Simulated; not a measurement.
# C3H3F3O: single-point calculation

The run: single-point calculation of C3H3F3O, SMILES FCC1(F)OC1F. Method and program: RKS PBE0-D4/def2-TZVPP.

The geometry comes from this level: PBE0-D4/def2-TZVP.

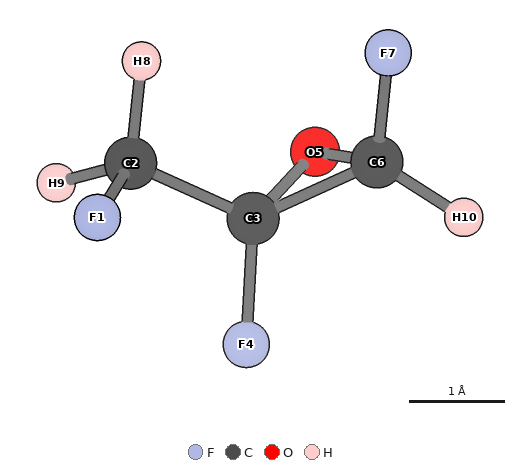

**Figure 1.** The structure (ball-and-stick view, seen at a tilt; atoms are numbered from 1 in the order of the input).

Key numbers:

| quantity | value |
| --- | --- |
| outcome | converged |
| total energy | −13348.4795 eV |
| mean-field energy | −13348.3302 eV |
| dispersion energy | −0.1493 eV |
| SCF solution under orbital rotations | stable |
| HOMO | −9.26 eV |
| LUMO | 1.17 eV |
| hardware | 4 threads of Intel Xeon @ 2.50GHz, 180 GiB of memory available, shared host |
| wall time | 8.1 s (CPU time 22 s) |
| peak memory | 0.64 GiB |

Input file:
```yaml
crystal:
  periodic: [false, false, false]
  atoms:
    - {symbol: F, position_ang: [-1.860125, 0.025176, 1.083540]}
    - {symbol: C, position_ang: [-1.108790, 0.560118, 0.067631]}
    - {symbol: C, position_ang: [-0.030786, -0.400679, -0.324789]}
    - {symbol: F, position_ang: [-0.516645, -1.575434, -0.766498]}
    - {symbol: O, position_ang: [1.009692, 0.121731, -1.102504]}
    - {symbol: C, position_ang: [1.332414, -0.359548, 0.168976]}
    - {symbol: F, position_ang: [1.706193, 0.577547, 1.054908]}
    - {symbol: H, position_ang: [-0.658059, 1.495357, 0.403063]}
    - {symbol: H, position_ang: [-1.758080, 0.743980, -0.793681]}
    - {symbol: H, position_ang: [1.967385, -1.239448, 0.212456]}
basis:
  gaussian: {orbitals: def2-TZVPP}
hamiltonian: {xc: pbe0, dispersion: d4}
output: {orbitals: {seedname: orbitals}}
```

Launch command:
```bash
dft run in.yaml --threads 4 --pin off --events-out ev --progress --plain --max-ram 10444MiB
```

Log:
```
Functional definition: PBE0
  name "PBE0"
  cite "Adamo & Barone, J. Chem. Phys. 110, 6158 (1999) doi:10.1063/1.478522"
  cite "Perdew, Burke & Ernzerhof, Phys. Rev. Lett. 77, 3865 (1996) doi:10.1103/PhysRevLett.77.3865"
  parent pbe
  parameter a = 0.25
  parameter kappa = 0.804
  parameter beta = 0.06672455060314922
  exchange = (1 - a)*pbe_x(kappa = kappa, mu = beta*pi^2/3) + a*exact_x
  correlation = pbe_c(beta = beta)
1336 factors; their error is unknown
mean field evaluation 1: about -13345.0725 eV, gradient 4.5e1 eV
mean field evaluation 2: about -13344.3523 eV, gradient 5.0e1 eV
mean field evaluation 4: about -13348.3012 eV, gradient 2.4e0 eV
mean field evaluation 8: about -13348.3069 eV, gradient 3.4e-2 eV
mean field evaluation 16: about -13348.3302 eV, gradient 1.3e-4 eV
mean field -13348.33020572 eV, -490.5420872370 hartree, gradient 8.0e-5 eV, S^2 0.000000; 0 other end points of the search recorded, 0 dependent functions left out
reference -13348.33022886 eV, -490.5420880876 hartree; 28, 28 occupied and 231, 231 virtual orbitals, 1336 factors
Total energy: -13348.47948530 eV, -490.5475731605 hartree
```

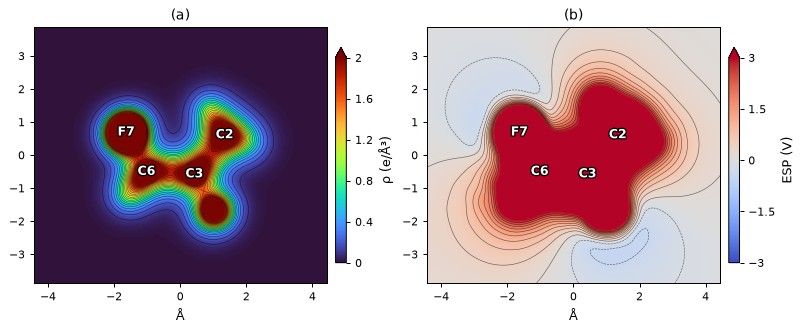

**Figure 2.** (a) total electron density; (b) electrostatic potential on the plane of atoms C2, C3 and C6. The section cuts through C and F sites. C–F (1.34 Å): ρ is about 2.3 e/Å³ halfway. C–C (1.50 Å): ρ at the midpoint is about 1.9 e/Å³.

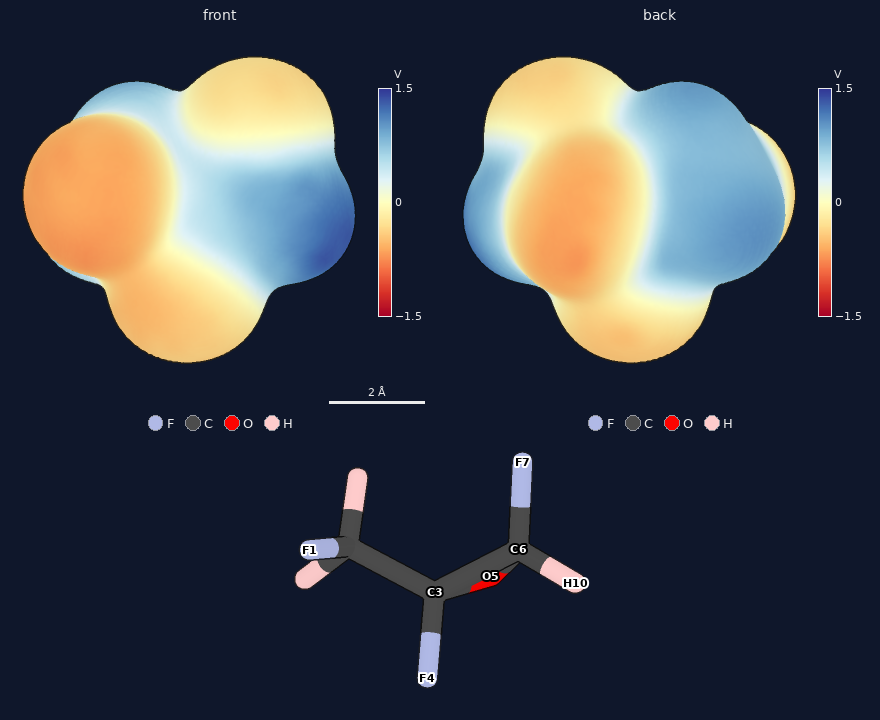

**Figure 3.** The molecular electrostatic potential painted on the density surface at 0.001 e/bohr³, seen face on and from behind; red is negative and blue positive. The bare structure is drawn below in the same view.

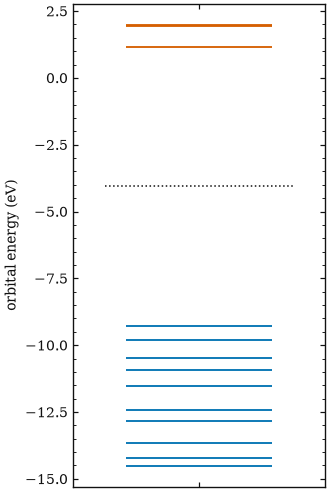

**Figure 4.** Orbital energies near the frontier; the dotted line parts filled from empty levels, and levels within 0.02 eV of each other stand side by side. Highest filled −9.26 eV, lowest empty 1.17 eV, 10.43 eV apart.
